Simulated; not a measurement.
# PH3+ (doublet): the correlation ladder at scale of all distances = 1.000, 6-31G, part 2 of 2

Gaussian basis; 6-31G, core rule «outside noble gas», up to 5 orbitals frozen. The steps go on from the part before.

**14. CASSCF and MRCISD+Q, 7 electrons in 7 orbitals**

The input, in.yaml:

```yaml
crystal:
  periodic: [false, false, false]
  atoms:
    - {symbol: P, position_ang: [0.000079, -0.000045, -0.032941]}
    - {symbol: H, position_ang: [1.354052, 0.014506, 0.340675]}
    - {symbol: H, position_ang: [-0.690409, 1.166785, 0.334178]}
    - {symbol: H, position_ang: [-0.666085, -1.179917, 0.337423]}
basis:
  gaussian: {orbitals: 6-31G}
total_charge: 1
magnetization: {spin_polarized: false, initial_magnetization: 1}
correlation: {method: fic_mrcisd_q, electrons: outside_noble_gas, active_space: {window: {electrons: 7, orbitals: 7}, shells: [{species: H, l: s, shell: 1}, {species: P, l: s, shell: 3}, {species: P, l: p, shell: 3}]}}
```

Started as:

```sh
> dft run in.yaml --threads 1 --pin off --events-out ev --progress --plain --max-ram 2393MiB
```

The log of the run (excerpt; [...] marks lines left out):

```text
Functional definition: HF
  name "HF"
  cite "Fock, Z. Phys. 61, 126 (1930) doi:10.1007/BF01340294"
  parent pbe
[...]
389 factors; integrals over basis functions are off by at most 3.8e-8 eV
[...]
mean field -9308.47380826 eV, -342.0801029432 hartree, gradient 2.9e-6 eV, S^2 0.750000; 0 other end points of the search recorded, 0 dependent functions left out
reference -9308.47380826 eV, -342.0801029432 hartree; 9, 8 occupied and 10, 11 virtual orbitals, 389 factors
state -9310.00410106 eV, -342.1363401665 hartree
contracted CI cycle   1: correlation 0.00000000 eV, 0.0000000000 hartree, residual 4.81e0 eV
contracted CI cycle   2: correlation -0.45219261 eV, -0.0166177719 hartree, residual 1.05e0 eV
contracted CI cycle   3: correlation -0.47065468 eV, -0.0172962405 hartree, residual 1.85e-1 eV
contracted CI cycle   4: correlation -0.47122436 eV, -0.0173171758 hartree, residual 4.06e-2 eV
contracted CI cycle   5: correlation -0.47124915 eV, -0.0173180869 hartree, residual 8.38e-3 eV
contracted CI cycle   6: correlation -0.47125037 eV, -0.0173181315 hartree, residual 1.63e-3 eV
contracted CI cycle   7: correlation -0.47125041 eV, -0.0173181331 hartree, residual 2.60e-4 eV
state -9310.00410106 eV, -342.1363401665 hartree; corrected -9310.48029833 eV, -342.1538400935 hartree
Total energy: -9310.48029833 eV, -342.1538400935 hartree
Checks for a lower state left out: starts, orbital_swaps
```

It took 1.5 s on 1 thread of Arm Neoverse V1, shared host.

From the report: 625 determinants; active occupations 1.98, 1.97, 1.97, 1.00, 0.03, 0.02, 0.02.

**15. CASSCF and NEVPT2, 7 electrons in 7 orbitals**

The input, in.yaml:

```yaml
crystal:
  periodic: [false, false, false]
  atoms:
    - {symbol: P, position_ang: [0.000079, -0.000045, -0.032941]}
    - {symbol: H, position_ang: [1.354052, 0.014506, 0.340675]}
    - {symbol: H, position_ang: [-0.690409, 1.166785, 0.334178]}
    - {symbol: H, position_ang: [-0.666085, -1.179917, 0.337423]}
basis:
  gaussian: {orbitals: 6-31G}
total_charge: 1
magnetization: {spin_polarized: false, initial_magnetization: 1}
correlation: {method: sc_nevpt2, electrons: outside_noble_gas, active_space: {window: {electrons: 7, orbitals: 7}, shells: [{species: H, l: s, shell: 1}, {species: P, l: s, shell: 3}, {species: P, l: p, shell: 3}]}}
```

Launched as before.

The log of the run:

```text
Functional definition: HF
  name "HF"
  cite "Fock, Z. Phys. 61, 126 (1930) doi:10.1007/BF01340294"
  parent pbe
  exchange = exact_x
  correlation = 0
389 factors; integrals over basis functions are off by at most 3.8e-8 eV
mean field evaluation 1: about -9308.1827 eV, gradient 7.8e0 eV
mean field evaluation 2: about -9308.1840 eV, gradient 7.8e0 eV
mean field evaluation 4: about -9308.4734 eV, gradient 2.5e-1 eV
mean field evaluation 8: about -9308.4738 eV, gradient 2.1e-6 eV
mean field -9308.47380826 eV, -342.0801029432 hartree, gradient 2.9e-6 eV, S^2 0.750000; 0 other end points of the search recorded, 0 dependent functions left out
reference -9308.47380826 eV, -342.0801029432 hartree; 9, 8 occupied and 10, 11 virtual orbitals, 389 factors
state -9310.00410106 eV, -342.1363401665 hartree
state -9310.00410106 eV, -342.1363401665 hartree; corrected -9310.36419983 eV, -342.1495735521 hartree
Total energy: -9310.36419983 eV, -342.1495735521 hartree
Checks for a lower state left out: starts, orbital_swaps
```

Run time: 1.1 s. Hardware: 1 thread of Arm Neoverse V1, shared host.

From the report: 625 determinants; active occupations 1.98, 1.97, 1.97, 1.00, 0.03, 0.02, 0.02.

**16. Full CI**

in.yaml: that of step 15 with these lines changed.

```diff
@@ -11,2 +11,2 @@
 magnetization: {spin_polarized: false, initial_magnetization: 1}
-correlation: {method: sc_nevpt2, electrons: outside_noble_gas, active_space: {window: {electrons: 7, orbitals: 7}, shells: [{species: H, l: s, shell: 1}, {species: P, l: s, shell: 3}, {species: P, l: p, shell: 3}]}}
+correlation: {method: fci, electrons: outside_noble_gas}
```

The command is unchanged.

The log of the run:

```text
Functional definition: HF
  name "HF"
  cite "Fock, Z. Phys. 61, 126 (1930) doi:10.1007/BF01340294"
  parent pbe
  exchange = exact_x
  correlation = 0
389 factors; integrals over basis functions are off by at most 3.8e-8 eV
mean field evaluation 1: about -9308.1827 eV, gradient 7.8e0 eV
mean field evaluation 2: about -9308.1840 eV, gradient 7.8e0 eV
mean field evaluation 4: about -9308.4734 eV, gradient 2.5e-1 eV
mean field evaluation 8: about -9308.4738 eV, gradient 2.1e-6 eV
mean field -9308.47380826 eV, -342.0801029432 hartree, gradient 2.9e-6 eV, S^2 0.750000; 0 other end points of the search recorded, 0 dependent functions left out
mean field evaluation 16: about -9308.5054 eV, gradient 5.3e-1 eV
5 core orbitals not correlated: weight in the atoms' cores, before any rotation towards them, 1.000 or more for the frozen orbitals, at most 0.000 for the correlated occupied ones
reference -9308.47380826 eV, -342.0801029432 hartree; 4, 3 occupied and 10, 11 virtual orbitals, 389 factors
state -9310.48574225 eV, -342.1540401540 hartree
Total energy: -9310.48574225 eV, -342.1540401540 hartree
```

It took 0.9 s on 1 thread of Arm Neoverse V1, shared host.

From the report: 182,260 determinants, symmetry A'.

**17. Natural occupations**

Natural occupations of the FCI state about the gap (report; correlated orbitals 1 to 10): 1.978, 1.963, 1.963, 0.997, 0.032, 0.026, 0.026, 0.004, 0.003, 0.003. The count of effectively unpaired electrons, Σ n²(2 − n)², is 1.02; a single determinant of this spin has 1.

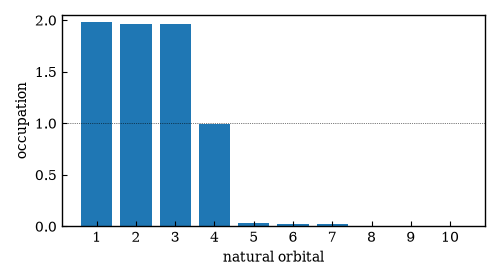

Natural occupations of the FCI state.

**18. The ladder**

The yardstick is full CI for this spin, exact in this basis with these frozen cores. Rows without a time come out of other runs: HF, MP2 and CCSD of CCSD(T), CCSDT of CCSDT(Q), CASSCF and MRCISD of the multireference runs. The times of RCCSD(T), UCCSD(T) include forces.

Differences are taken before rounding.

```tsv
method	energy from the lowest RHF (kcal/mol)	from FCI (kcal/mol)	time
RHF	0.00	+46.40	
UHF	-0.90	+45.50	
RMP2	-33.00	+13.39	
UMP2	-33.30	+13.10	
CISD	-44.56	+1.84	0.71 s
RCCSD	-45.82	+0.58	
UCCSD	-45.82	+0.58	
RCCSD(T)	-46.23	+0.17	0.36 s
UCCSD(T)	-46.23	+0.17	0.36 s
BCCD(T)	-46.23	+0.17	0.39 s
RCCSDT	-46.38	+0.02	
UCCSDT	-46.38	+0.02	
CISDTQ	-46.38	+0.02	0.57 s
RCCSDT(Q)	-46.39	0.00	2 s
UCCSDT(Q)	-46.40	0.00	1.9 s
RCCSDTQ	-46.40	0.00	9 s
UCCSDTQ	-46.40	0.00	9.5 s
CASSCF pair	-10.73	+35.67	
NEVPT2 pair	-35.76	+10.64	0.18 s
MRCISD pair	-45.31	+1.09	
MRCISD+Q pair	-46.64	-0.24	0.3 s
CASSCF valence	-35.29	+11.11	
NEVPT2 valence	-43.60	+2.80	1.1 s
MRCISD valence	-46.16	+0.24	
MRCISD+Q valence	-46.27	+0.13	1.5 s
FCI	-46.40	0	0.9 s
```

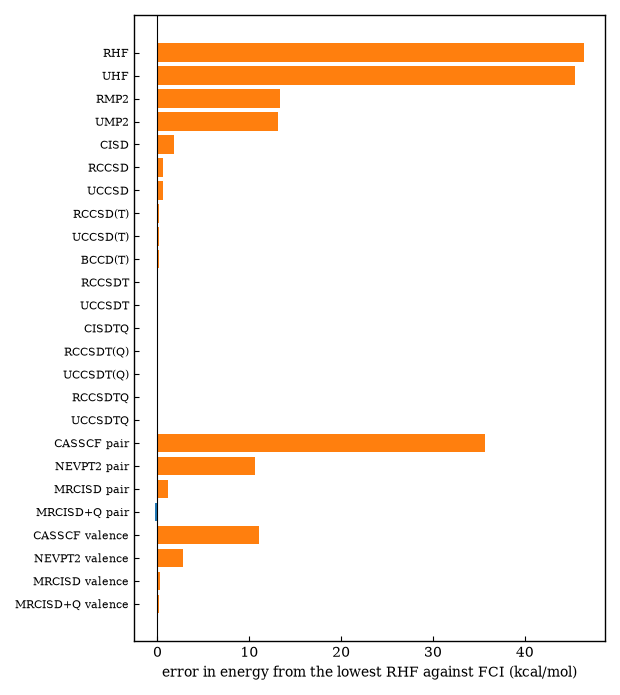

How far each level lands from FCI.

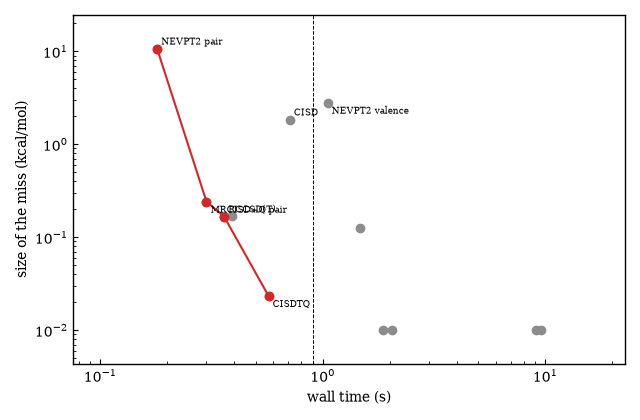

Miss against cost. Red marks the levels that no quicker level drawn beats (of those quicker than the yardstick), and the dashed line is the time of FCI. Only those levels and the largest misses are named. Misses under 0.01 kcal/mol are drawn at that value. Times are from a shared host. Runs this short are mostly start-up, so their order is noise.

**19. Outcome**

What follows sums up all 2 parts.

```
                         quantity                                                                                                                                                       value
         FCI below the RHF energy                                                                                                                                                  -2.0120 eV
                    RMP2 from FCI                                                                                                                                             +13.39 kcal/mol
                    UMP2 from FCI                                                                                                                                             +13.10 kcal/mol
                   RCCSD from FCI                                                                                                                                              +0.58 kcal/mol
                RCCSD(T) from FCI                                                                                                                                              +0.17 kcal/mol
                UCCSD(T) from FCI                                                                                                                                              +0.17 kcal/mol
               RCCSDT(Q) from FCI                                                                                                                                               0.00 kcal/mol
               UCCSDT(Q) from FCI                                                                                                                                               0.00 kcal/mol
             NEVPT2 pair from FCI                                                                                                                                             +10.64 kcal/mol
           MRCISD+Q pair from FCI                                                                                                                                              -0.24 kcal/mol
          NEVPT2 valence from FCI                                                                                                                                              +2.80 kcal/mol
levels within 1 kcal/mol (43 meV)  RCCSD, UCCSD, RCCSD(T), UCCSD(T), BCCD(T), RCCSDT, UCCSDT, CISDTQ, RCCSDT(Q), UCCSDT(Q), RCCSDTQ, UCCSDTQ, MRCISD+Q pair, MRCISD valence, MRCISD+Q valence
                    T1 diagnostic                                                                                                                                                       0.013
   effectively unpaired electrons                                                                                                                                                        1.02
```

**Reading.** RCCSD(T) lands +0.17 kcal/mol from the yardstick (0.4 % of the correlation energy). MRCISD+Q pair falls below full CI: the +Q correction isn't variational, and the cores differ from full CI's. One determinant dominates. Of the multireference levels listed MRCISD+Q valence comes nearest in total energy (+0.13 kcal/mol), which doesn't show that its space is the better one. These misses are within one basis, not against nature; the frozen cores of restricted and unrestricted runs differ, which can shift their rows.
